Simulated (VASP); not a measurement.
# How the atoms of K₂S vibrate

K₂S, cubic, space group Fm3̄m (No. 225); a = 7.199 Å. Drawn are two of the zone-centre modes. The arrows give direction and relative size of each atom's displacement. Modes computed with LDA in VASP (10 × 10 × 10 k-points), at the computed lattice constants.

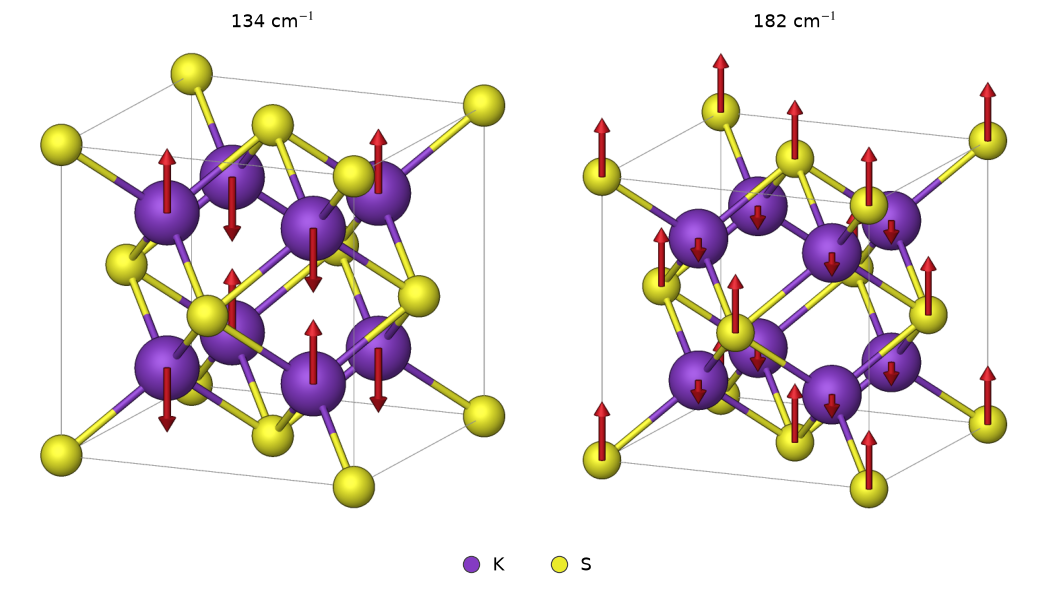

- The mode at 134 cm⁻¹ is threefold, so the motion can also point elsewhere; in it the S atom stays at rest and the K atoms move. It absorbs no infrared light.
- The mode at 182 cm⁻¹ is threefold, so the motion can also point elsewhere; in it S has 71 % of the kinetic energy. It absorbs infrared light.
- The electric field that a polar vibration sets up near the zone centre splits off a longitudinal mode at a higher frequency, which isn't drawn here.

Measured cost: 4.7 min on 4 MPI ranks of Intel Xeon 6975P-C (Granite Rapids), shared host (VASP, DFPT phonons and dielectric response, LDA, K2S, 3 atoms, k-mesh 10×10×10, cutoff 500 eV).
